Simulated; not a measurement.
# Al vacancy in AlPO₄: how the atoms around it move

An Al vacancy in AlPO₄, a crystal with space group P3₁21: neutral, in a supercell of 71 atoms whose total spin moment was set to 1 μB. The atoms were relaxed with PBEsol.

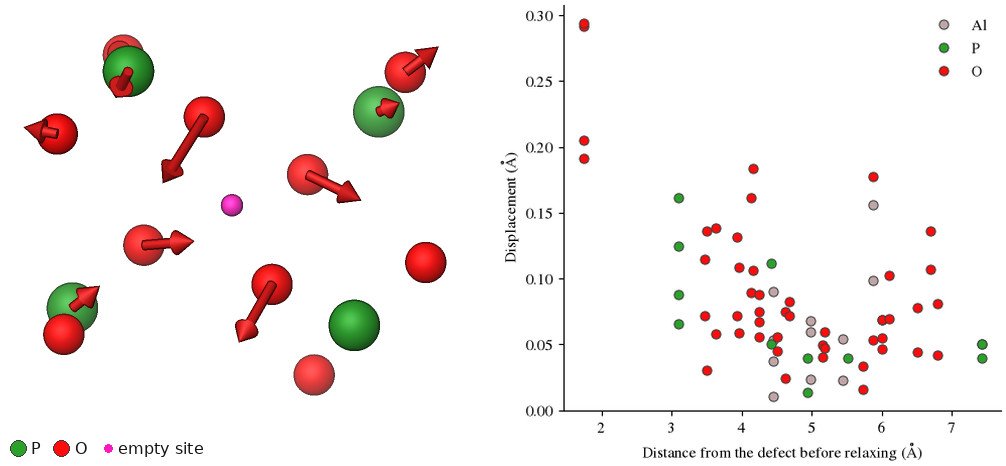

Left: the surroundings of the defect before relaxing, with arrows 5 times as long as the displacements. Right: how far each atom moves.

The nearest neighbours of the empty site are four O. Some of them move toward it and others away: O from 1.74–1.75 Å to 1.54–1.97 Å. The largest displacement is 0.29 Å; beyond 5.0 Å, half the shortest distance between a defect and its periodic image, no atom moves by more than 0.18 Å.

Run time: 4 min on 4 threads of Intel Xeon Platinum 8488C (Sapphire Rapids), shared host (relaxation of atoms, PBEsol, spin-polarised, Al11P12O48, 71 atoms, k-mesh 1×1×1, cutoff 420 eV).
